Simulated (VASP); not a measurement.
# Titanium: formation energy of Ta on the Ti site, part 4 of 4

Wanted: what Ta on the Ti site costs in Titanium and how the lattice relaxes round it. The start is a cell from a database of measured crystal structures.

VASP 6.6.1, plane waves and PAW; the level of theory is named at each step.

So far. Step 4 (Reference Ta): The run ended after 3 ionic steps, 0.006 eV below its first step, once forces and stress met EDIFFG = -0.02. Step 4 (Reference Ta): Energy at zero smearing: -48.62408 eV.

## Step 5: Relaxing the defect

This step: r2SCAN; plane waves and PAW (Ta, Ti) (VASP 6.6.1).

System of this step: TaTi35 (Titanium). The cell holds 36 atoms: 1 Ta and 35 Ti. Cell: a = 8.716 Å, b = 8.716 Å, c = 9.325 Å, α = 90.0°, β = 90.0°, γ = 120.0°. It derives from Ti (Titanium). Nearest the centre at fractional (0.222, 0.111, 0.375): Ta1 at 0.00 Å, Ti25 at 2.87 Å, Ti26 at 2.87 Å, Ti19 at 2.87 Å, Ti20 at 2.87 Å, Ti23 at 2.87 Å, Ti24 at 2.87 Å, Ti3 at 2.91 Å.

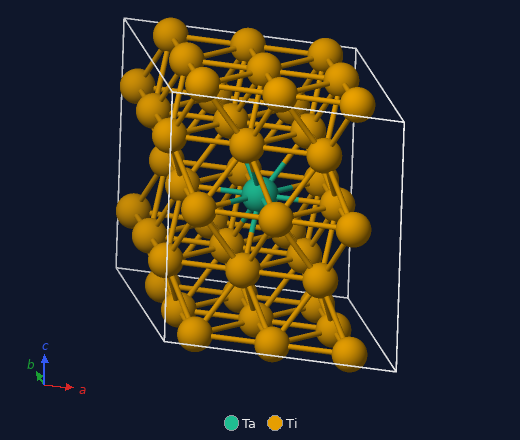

The cell of this step (tantalum teal, titanium orange). Some periodic images of atoms are drawn too.

The host is treated as a metal, since its gap is under 0.3 eV or closed. The run keeps 12 symmetry operations, which cuts the number of k-points but bars distortions that break them. The atoms relax at the host's fixed cell.

INCAR

```
SYSTEM = TaTi35
PREC = Normal
ENCUT = 300
EDIFF = 1E-05
NELM = 120
ISMEAR = 1
SIGMA = 0.2
LREAL = Auto
ALGO = Normal
METAGGA = R2SCAN
LASPH = .TRUE.
LORBIT = 11
LWAVE = .FALSE.
LCHARG = .TRUE.
KPAR = 4
IBRION = 2
NSW = 50
ISIF = 2
EDIFFG = -0.03
POTIM = 0.4
MAXMIX = 40
ISYM = 2
```

POSCAR

```
TaTi35
1.0
    8.7155529951      0.0000000000      0.0000000000
   -4.3577764977      7.5478903020      0.0000000000
    0.0000000000      0.0000000000      9.3254048860
Ta Ti
1 35
Direct
    0.2222222200      0.1111111100      0.3750000000
    0.2222222200      0.1111111100      0.8750000000
    0.2222222200      0.4444444400      0.3750000000
    0.2222222200      0.4444444400      0.8750000000
    0.2222222200      0.7777777800      0.3750000000
    0.2222222200      0.7777777800      0.8750000000
    0.5555555600      0.1111111100      0.3750000000
    0.5555555600      0.1111111100      0.8750000000
    0.5555555600      0.4444444400      0.3750000000
    0.5555555600      0.4444444400      0.8750000000
    0.5555555600      0.7777777800      0.3750000000
    0.5555555600      0.7777777800      0.8750000000
    0.8888888900      0.1111111100      0.3750000000
    0.8888888900      0.1111111100      0.8750000000
    0.8888888900      0.4444444400      0.3750000000
    0.8888888900      0.4444444400      0.8750000000
    0.8888888900      0.7777777800      0.3750000000
    0.8888888900      0.7777777800      0.8750000000
    0.1111111100      0.2222222200      0.1250000000
    0.1111111100      0.2222222200      0.6250000000
    0.1111111100      0.5555555600      0.1250000000
    0.1111111100      0.5555555600      0.6250000000
    0.1111111100      0.8888888900      0.1250000000
    0.1111111100      0.8888888900      0.6250000000
    0.4444444400      0.2222222200      0.1250000000
    0.4444444400      0.2222222200      0.6250000000
    0.4444444400      0.5555555600      0.1250000000
    0.4444444400      0.5555555600      0.6250000000
    0.4444444400      0.8888888900      0.1250000000
    0.4444444400      0.8888888900      0.6250000000
    0.7777777800      0.2222222200      0.1250000000
    0.7777777800      0.2222222200      0.6250000000
    0.7777777800      0.5555555600      0.1250000000
    0.7777777800      0.5555555600      0.6250000000
    0.7777777800      0.8888888900      0.1250000000
    0.7777777800      0.8888888900      0.6250000000
```

KPOINTS

```
Automatic mesh
0
Gamma
5 5 4
0 0 0
```

Potentials, in the order of the species: Ta and Ti (PBE family, release 64).

Launch:

```bash
$ mpirun -np 4 vasp_std
```

What it wrote:

```text
[banner, memory and clock lines left out]
running    4 mpi-ranks, on    1 nodes
 distrk:  each k-point on    1 cores,    4 groups
 distr:  one band on    1 cores,    1 groups

 POSCAR found type information on POSCAR TaTi
 POSCAR found :  2 types and      36 ions
 [... a notice as in an earlier step ...]

 LDA part: xc-table for (None), standard interpolation
 POSCAR, INCAR and KPOINTS ok, starting setup
 FFT: planning ... GRIDC
 FFT: planning ... GRID_SOFT
 FFT: planning ... GRID
 WAVECAR not read
 entering main loop
       N       E                     dE             d eps       ncg     rms          rms(c)
DAV:   1     0.262485092127E+03    0.26249E+03   -0.34367E+04  2730   0.950E+02
DAV:   2    -0.409548245090E+03   -0.67203E+03   -0.65116E+03  2730   0.246E+02
DAV:   3    -0.516399740626E+03   -0.10685E+03   -0.10095E+03  4300   0.816E+01
DAV:   4    -0.525358379618E+03   -0.89586E+01   -0.87176E+01  4420   0.251E+01
DAV:   5    -0.525726766713E+03   -0.36839E+00   -0.35849E+00  4156   0.349E+00    0.655E+01
DAV:   6    -0.505066154839E+03    0.20661E+02   -0.80920E+01  3976   0.363E+01    0.219E+01
DAV:   7    -0.501223074095E+03    0.38431E+01   -0.41411E+01  4724   0.205E+01    0.111E+01
DAV:   8    -0.500252789106E+03    0.97028E+00   -0.54002E+01  4254   0.249E+01    0.893E+00
DAV:   9    -0.498630210081E+03    0.16226E+01   -0.16156E+01  4179   0.130E+01    0.316E+00
DAV:  10    -0.498645820085E+03   -0.15610E-01   -0.26333E+00  4252   0.512E+00    0.235E+00
DAV:  11    -0.498567321156E+03    0.78499E-01   -0.97963E-01  4289   0.289E+00    0.101E+00
DAV:  12    -0.498554353746E+03    0.12967E-01   -0.22957E-01  4204   0.146E+00    0.838E-01
DAV:  13    -0.498545721771E+03    0.86320E-02   -0.95582E-02  4212   0.787E-01    0.345E-01
DAV:  14    -0.498549731585E+03   -0.40098E-02   -0.29027E-02  4268   0.502E-01    0.351E-01
DAV:  15    -0.498548418092E+03    0.13135E-02   -0.13602E-02  4188   0.381E-01    0.195E-01
DAV:  16    -0.498548088205E+03    0.32989E-03   -0.66656E-03  4297   0.240E-01    0.622E-02
DAV:  17    -0.498548126802E+03   -0.38597E-04   -0.94867E-04  4308   0.942E-02    0.403E-02
DAV:  18    -0.498548079215E+03    0.47587E-04   -0.19390E-04  4257   0.472E-02    0.277E-02
DAV:  19    -0.498548063011E+03    0.16204E-04   -0.83456E-05  4012   0.353E-02    0.213E-02
DAV:  20    -0.498548054858E+03    0.81528E-05   -0.36093E-05  3409   0.237E-02
   1 F= -.49854805E+03 E0= -.49857865E+03  d E =-.498548E+03
 curvature:   0.00 expect dE= 0.000E+00 dE for cont linesearch  0.000E+00
 trial: gam= 0.00000 g(F)=  0.302E-02 g(S)=  0.000E+00 ort = 0.000E+00 (trialstep = 0.100E+01)
 search vector abs. value=  0.302E-02
 bond charge predicted
       N       E                     dE             d eps       ncg     rms          rms(c)
DAV:   1    -0.498550575109E+03   -0.25121E-02   -0.87951E-02  2856   0.794E-01    0.123E-01
DAV:   2    -0.498550898740E+03   -0.32363E-03   -0.56018E-03  4212   0.262E-01    0.137E-01
DAV:   3    -0.498550614774E+03    0.28397E-03   -0.32475E-03  4009   0.171E-01    0.557E-02
DAV:   4    -0.498550615871E+03   -0.10972E-05   -0.70201E-04  4044   0.851E-02    0.376E-02
DAV:   5    -0.498550601599E+03    0.14272E-04   -0.20831E-04  4073   0.442E-02    0.216E-02
DAV:   6    -0.498550597486E+03    0.41124E-05   -0.56235E-05  3348   0.248E-02
   2 F= -.49855060E+03 E0= -.49858123E+03  d E =-.254263E-02
 trial-energy change:   -0.002543  1 .order   -0.002552   -0.003019   -0.002085
 step:   3.2299(harm=  3.2299)  dis= 0.01097  next Energy=  -498.552931 (dE=-0.488E-02)
 bond charge predicted
       N       E                     dE             d eps       ncg     rms          rms(c)
DAV:   1    -0.498552749352E+03   -0.21478E-02   -0.43761E-01  2736   0.177E+00    0.276E-01
DAV:   2    -0.498552899945E+03   -0.15059E-03   -0.12479E-02  4092   0.418E-01    0.257E-02
DAV:   3    -0.498553020258E+03   -0.12031E-03   -0.10062E-03  4086   0.869E-02    0.166E-02
DAV:   4    -0.498553015084E+03    0.51746E-05   -0.49284E-05  3164   0.194E-02
   3 F= -.49855302E+03 E0= -.49858363E+03  d E =-.496023E-02
 curvature:  -1.61 expect dE=-0.640E-03 dE for cont linesearch -0.915E-06
 trial: gam= 0.11757 g(F)=  0.396E-03 g(S)=  0.000E+00 ort = 0.414E-04 (trialstep = 0.145E+01)
 search vector abs. value=  0.448E-03
 reached required accuracy - stopping structural energy minimisation
```

Elapsed: 6 min, on 4 MPI ranks of Intel Xeon 6975P-C (Granite Rapids), shared host; peak memory 1.7 GiB.

OUTCAR, selected parts (step 5):

```text
   NELECT =     145.0000    total number of electrons

 E-fermi :   3.3208

 k-point     1 :       0.0000    0.0000    0.0000
  band No.  band energies     occupation
    ...
     70       2.9562      2.02713
     71       2.9676      2.03154
     72       2.9688      2.03204
     73       3.2708      1.40894
     74       3.2965      1.20368
     75       3.5370     -0.06321
     76       3.5370     -0.06321
     77       3.5671     -0.07090
     78       3.5714     -0.07068
     79       3.8057     -0.00323
    ...

  Total        2.4383626      2.4383626     -4.5030435     -0.0000000      0.0000000     -0.0000000
  in kB        6.3682579      6.3682579    -11.7605734     -0.0000000      0.0000000     -0.0000000
  external PRESSURE =       0.3253141 kB  Pullay stress =       0.0000000 kB

 POSITION                                       TOTAL-FORCE (eV/Angst)
 -----------------------------------------------------------------------------------
      1.45259      0.83865      3.49703        -0.000000      0.000000      0.000000
      1.45259      0.83865      8.15973        -0.000000      0.000000      0.000000
     -0.00656      3.35630      3.49703         0.006985     -0.027269      0.000000
     -0.00062      3.35893      8.15973         0.011572      0.019628      0.000000
     -1.45442      5.86406      3.49703        -0.020123      0.019684      0.000000
     -1.44917      5.86789      8.15973         0.022785      0.000208      0.000000
      4.36251      0.84350      3.49703        -0.027109      0.007585      0.000000
      4.36182      0.83704      8.15973         0.011213     -0.019836      0.000000
      2.91175      3.35630      3.49703        -0.006985     -0.027269      0.000000
      2.90581      3.35893      8.15973        -0.011572      0.019628      0.000000
      1.45259      5.87058      3.49703        -0.000000      0.000000      0.000000
      1.45259      5.87058      8.15973        -0.000000      0.000000      0.000000
      7.25822      0.84350      3.49703         0.027109      0.007585      0.000000
      7.25892      0.83704      8.15973        -0.011213     -0.019836      0.000000
      5.81037      3.35462      3.49703        -0.000000      0.000000      0.000000
      5.81037      3.35462      8.15973        -0.000000      0.000000      0.000000
      4.35960      5.86406      3.49703         0.020123      0.019684      0.000000
      4.35435      5.86789      8.15973        -0.022785      0.000208      0.000000
     -0.00112      1.67796      1.15471         0.003889     -0.002245     -0.005115
     -0.00112      1.67796      5.83934         0.003889     -0.002245      0.005115
     -1.45277      4.19317      1.16614        -0.008946     -0.005165     -0.013280
     -1.45277      4.19317      5.82791        -0.008946     -0.005165      0.013280
     -2.90518      6.70794      1.15471        -0.000000      0.004490     -0.005115
     -2.90518      6.70794      5.83934        -0.000000      0.004490      0.005115
[...]
-----------------------------------------------------------------------------------
    total drift:                               -0.001753     -0.000878     -0.000000

  FREE ENERGIE OF THE ION-ELECTRON SYSTEM (eV)
  ---------------------------------------------------
  free  energy   TOTEN  =      -498.5530150838 eV

  energy  without entropy=     -498.6448609945  energy(sigma->0) =     -498.58363039

[... 7 parts as in an earlier step ...]

[... 11 further parts left out ...]
```

The data sets Ta and Ti keep the semicore shell frozen, which is cheaper and a little less accurate. The run keeps the 12 symmetry operations of its start, so it cannot find a distortion of lower symmetry.

The steps of the relaxation:

| step | energy less that of the first step (eV) | largest force (eV/Å) |
| --- | --- | --- |
| 1 | 0.0000 | 0.0886 |
| 2 | -0.0025 | 0.0624 |
| 3 | -0.0050 | 0.0281 |

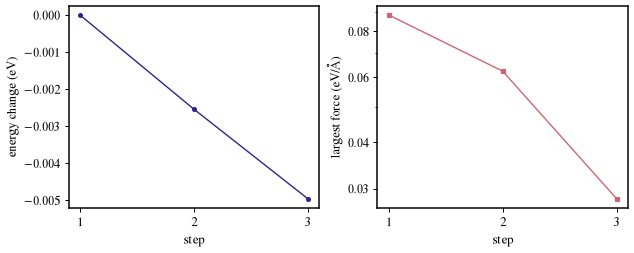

Energy and largest force along the relaxation.

The atoms that moved most (Å):

| atom | dx | dy | dz | length |
| --- | --- | --- | --- | --- |
| Ti26 | 0.001 | 0.001 | 0.011 | 0.011 |
| Ti20 | -0.001 | 0.001 | 0.011 | 0.011 |
| Ti19 | -0.001 | 0.001 | -0.011 | 0.011 |
| Ti25 | 0.001 | 0.001 | -0.011 | 0.011 |
| Ti24 | 0.000 | -0.001 | 0.011 | 0.011 |
| Ti23 | 0.000 | -0.001 | -0.011 | 0.011 |
| Ti9 | 0.007 | 0.002 | 0.000 | 0.007 |
| Ti3 | -0.007 | 0.002 | 0.000 | 0.007 |

Final coordinates:

```xyz
36
Lattice="8.7156 0.0000 0.0000 -4.3578 7.5479 0.0000 0.0000 0.0000 9.3254" Properties=species:S:1:pos:R:3 pbc="T T T"
Ta    1.4526    0.8387    3.4970
Ti    1.4526    0.8387    8.1597
Ti   -0.0066    3.3563    3.4970
Ti   -0.0006    3.3589    8.1597
Ti   -1.4544    5.8641    3.4970
Ti   -1.4492    5.8679    8.1597
Ti    4.3625    0.8435    3.4970
Ti    4.3618    0.8370    8.1597
Ti    2.9117    3.3563    3.4970
Ti    2.9058    3.3589    8.1597
Ti    1.4526    5.8706    3.4970
Ti    1.4526    5.8706    8.1597
Ti    7.2582    0.8435    3.4970
Ti    7.2589    0.8370    8.1597
Ti    5.8104    3.3546    3.4970
Ti    5.8104    3.3546    8.1597
Ti    4.3596    5.8641    3.4970
Ti    4.3544    5.8679    8.1597
Ti   -0.0011    1.6780    1.1547
Ti   -0.0011    1.6780    5.8393
Ti   -1.4528    4.1932    1.1661
Ti   -1.4528    4.1932    5.8279
Ti   -2.9052    6.7079    1.1547
Ti   -2.9052    6.7079    5.8393
Ti    2.9063    1.6780    1.1547
Ti    2.9063    1.6780    5.8393
Ti    1.4526    4.1971    1.1666
Ti    1.4526    4.1971    5.8275
Ti    0.0033    6.7073    1.1666
Ti    0.0033    6.7073    5.8275
Ti    5.8104    1.6775    1.1661
Ti    5.8104    1.6775    5.8279
Ti    4.3580    4.1932    1.1661
Ti    4.3580    4.1932    5.8279
Ti    2.9019    6.7073    1.1666
Ti    2.9019    6.7073    5.8275
```

Numbers from this step:

| Quantity | Value |
| --- | --- |
| electronic cycles | 30 |
| electrons | 145 |
| free energy (TOTEN) | -498.5530 eV |
| energy at zero smearing | -498.5836 eV |
| Fermi energy | 3.321 eV |

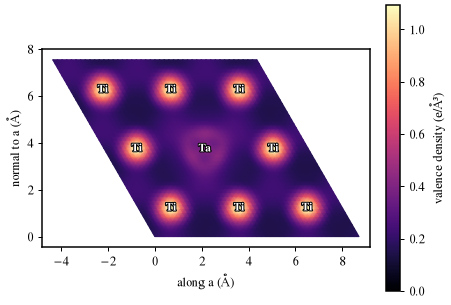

Valence density in the ab plane at fractional z = 0.375, through the centre, with atoms of Ta and Ti within 0.45 Å of it. It is the smooth field of the valence electrons, not physical close to the nuclei.

The run ended after 3 ionic steps, 0.005 eV below its first step, once the forces on the free atoms met EDIFFG = -0.03.

The 12 first neighbours (Ti) lie 2.89 Å from the site on average (2.87 to 2.91) in the perfect crystal and 2.90 Å on average after the relaxation (+0.2 %).

## Step 6: Formation energies

This step: point defect, r2SCAN; plane waves and PAW (VASP 6.6.1).

Derived from the runs above.

Numbers from this step:

* formation energy of the neutral defect: 0.3652 eV

Formation energy:

| formation energy (eV) | largest move (Å) |
| --- | --- |
| 0.3652 | 0.01104 |

The formation energy is the energy of the relaxed defect cell less that of the perfect cell, with each removed atom booked to its reference and each added atom taken from it.

References, in eV an atom: Ta -48.624 (crystal Im-3m) and Ti -12.866 (the host). They were run at the supercell's cutoff and functional, without U, and count both elements from their own phases.

## Step 7: Results

```
formation energy at charge 0 : 0.365 eV
```

**Reading.** Ta on the Ti site costs 0.37 eV, with every exchanged atom at the energy of its element. The 12 first neighbours (Ti) lie 2.89 Å from the site on average (2.87 to 2.91) in the perfect crystal and 2.90 Å on average after the relaxation (+0.2 %). With metallic smearing the value can move by tenths of an eV with the k mesh. The supercell of 36 atoms is small, so interactions between images remain.

[Lines on the potential files, build, host, timing and source positions are cut from VASP's logs without a mark.]

[Logs are printed without paths, hosts, clocks, repeated set-up lines and the standing remarks that a program may print on its own settings, such as how far it seeks lower states.]

[Hosts, paths, dates, database ids (printed as entryN), source tags and the programs' standing remarks are cut or masked in the printed files.]

[Runs that stopped without an error message from VASP are left out.]

[In band tables of VASP the shares of atoms and orbitals are scaled to a sum of 1 inside the atoms' spheres.]
